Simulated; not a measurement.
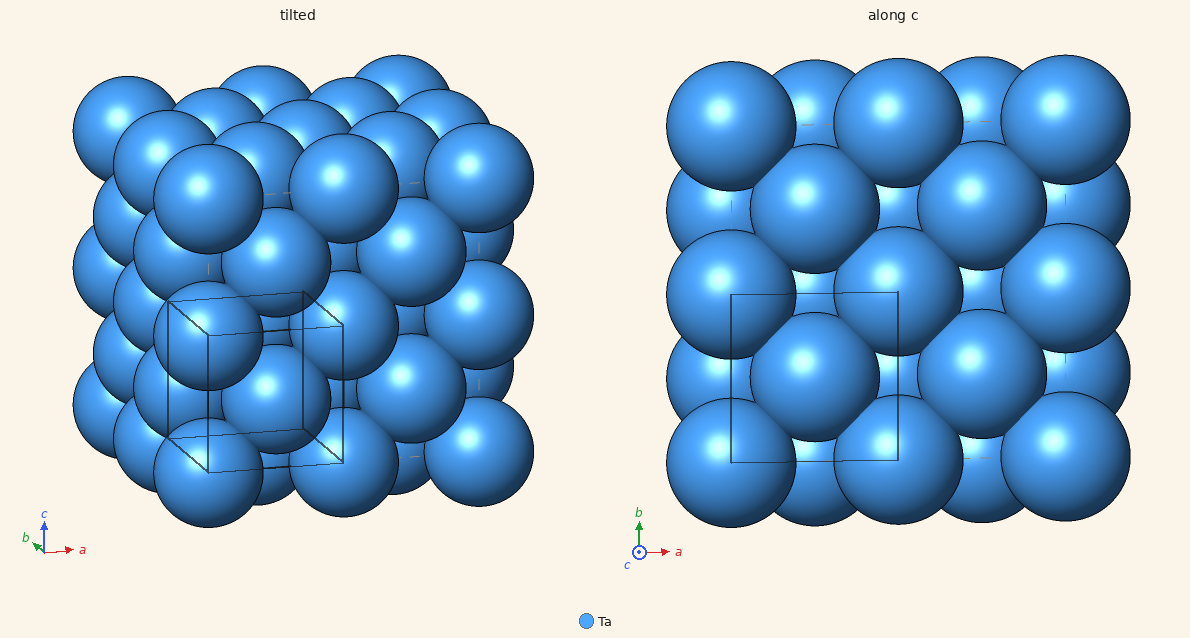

We look at a space-filling model of the crystal slightly off an axis and along the c axis. The structure is repeated 2×2×2 times; solid lines mark one drawn cell (a repeat of the simulation cell).

What is this?

- The element is tantalum.
- Strictly the space group is C2/m (No. 12, within 0.01 Å). It is a distorted form of a face-centred cubic structure, space group Fm-3m (No. 225) within 0.25 Å: face-centred cubic (Cu type).
- The cell holds four atoms.
- Around each Ta lie twelve Ta in a cuboctahedral arrangement.

The model was built from a structure as deposited in the Crystallography Open Database. The cell was then strained or its atoms displaced on purpose. It was the input of a calculation with the program.

At this level of theory the cell isn't at rest (stretched, at -16 GPa), so its distances can differ from those at equilibrium, the more so the softer the solid.

The PBE single point behind this took 10 s (wall time) on one thread (processor not recorded). The command was `dft run input.yaml --threads 1 --pin off --max-ram 1331MiB --backend cpu --events-out ev --progress --plain --runs-dir out`. The program was a development build.
